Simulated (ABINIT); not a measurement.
## HfS2 (P-3m1): least direct gap against volume

The cell of HfS2 (P-3m1) is scaled evenly and the response computed anew at each volume, on one mesh. The atoms keep their fractional positions.

Cell: a, b, c = 3.640, 3.640, 6.056 Å (primitive vectors), 3 atoms.

Method: ABINIT 10.8.3, PBE, independent particles, k-mesh 12×12×6, Lorentzian half width 0.04 eV.

Launch of the response step: `optic optic.abi`. The series took 34.2 min in all, its band step included, on 4 threads of AMD EPYC (Zen 3), on a shared host.

```tsv
V/V₀	V (Å³, primitive cell)	least direct gap (eV)
0.94	65.30	1.9130
0.97	67.39	?
1.00	69.47	1.9425
1.03	71.56	1.9494
1.06	73.64	1.9518
```

For small changes the quantity should be close to linear in ln V.

Working, on the rows shown:

| x = ln(V/V₀) | y = least direct gap |
| --- | --- |
| -0.0618754 | 1.913 |
| 0 | 1.9425 |
| 0.0295588 | 1.9494 |
| 0.0582689 | 1.9518 |

Means: x̄ = 0.0064881, ȳ = 1.9392. Σ(x − x̄)(y − ȳ) = 0.002657, Σ(x − x̄)² = 0.007929. Slope = 0.002657 / 0.007929 = 0.3352; intercept = ȳ − slope · x̄ = 1.937. The line misses the rows shown by at most 0.0055 eV.

**Question.** What does the fit predict for the withheld row, and how well does it do?

**Answer.** At x = -0.030459 the line gives y = 1.9268 eV. The run gave 1.9306 eV, so the interpolation is off by 0.0038 eV, 10 % of the range in the table. The law describes these rows poorly: it misses even the rows shown by over a tenth of the range.

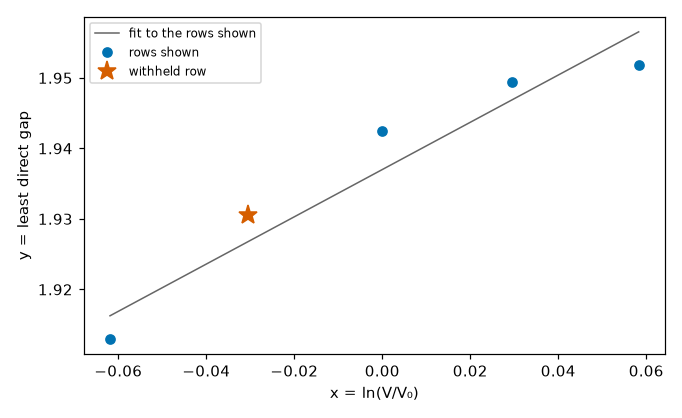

Between the rows on either side of x = 0 the slope is (1.9494 − 1.9306) / (0.029559 − (-0.030459)) = 0.3132. That is a volume deformation potential of 0.3 eV: the least direct gap on this mesh narrows by 3 meV for each per cent of compression. PBE gaps are as a rule too small. Spin-orbit coupling is left out.

[Logs are printed without paths, hosts, clocks, repeated set-up lines and the standing remarks that a program may print on its own settings, such as how far it seeks lower states.]
